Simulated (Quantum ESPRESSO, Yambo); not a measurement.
AlN (P6_3mc), treated twice.

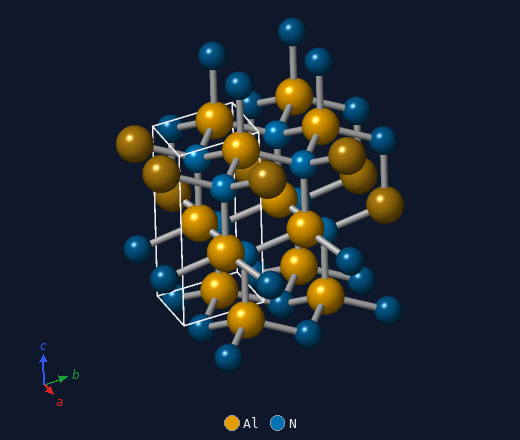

The structure (aluminium orange, nitrogen blue). 2×2×1 cells are drawn. Some periodic images of atoms are drawn too.

The database entry behind the starting cell differs from later determinations by our own check (inner coordinate u about 0.002 short), so it need not match the best structure at ambient conditions.

```
Al N
1.0
     3.11300    0.00000    0.00000
    -1.55650    2.69594    0.00000
     0.00000    0.00000    4.98100
Al N
2 2
Cartesian
  0.0000 1.7973 0.0000
  1.5565 0.8986 2.4905
  0.0000 1.7973 1.8928
  1.5565 0.8986 4.3833
```

The cell and positions come from the Crystallography Open Database and are kept as given unless a step says otherwise.

The first (Yambo, G0W0 on PBE, norm-conserving files, 6×6×4 mesh, 117 bands, screening to 142.9 eV, Godby-Needs plasmon pole) moved the gap on the mesh from 4.22 eV to 5.54 eV.

**Question.** What gap does the second give (Yambo, one-shot COHSEX on PBE, norm-conserving files, 6×6×4 mesh, 117 bands, screening to 142.9 eV, static)?

6.82 eV, that is +1.28 eV from the first. The static limit lacks the factor Z and usually overshoots.

In the one-shot COHSEX run levels were corrected at 1 k point alone, so a gap called «on the mesh» is the least over those, and an edge elsewhere would be missed.

Measured cost of this study's runs, whether or not they are used above (PBE, AlN, 4 atoms, k-mesh 6×6×4, cutoff 72 Ry), all on 4 MPI ranks of Arm Neoverse V1, shared host:

| program | run | bands | wall time |
| --- | --- | --- | --- |
| Quantum ESPRESSO's pw.x | SCF | – | 5.9 s |
| Quantum ESPRESSO's pw.x | states at fixed density | 276 | 57 s |

Each time is that of one step. Some steps read the files of earlier runs, which need not all be listed here.

[Paths, hosts, dates, memory and timing lines, banners, echoed tables and standing remarks are left out of the program output.]

[Logs are printed without paths, hosts, clocks, repeated set-up lines and the standing remarks that a program may print on its own settings, such as how far it seeks lower states.]

[Runs of the session that timed out or met a known fault of the program may be left out.]

[Hosts, paths, dates, database ids (printed as entryN), source tags and the programs' standing remarks are cut or masked in the printed files.]

[This study's Quantum ESPRESSO runs used version 7.5.]
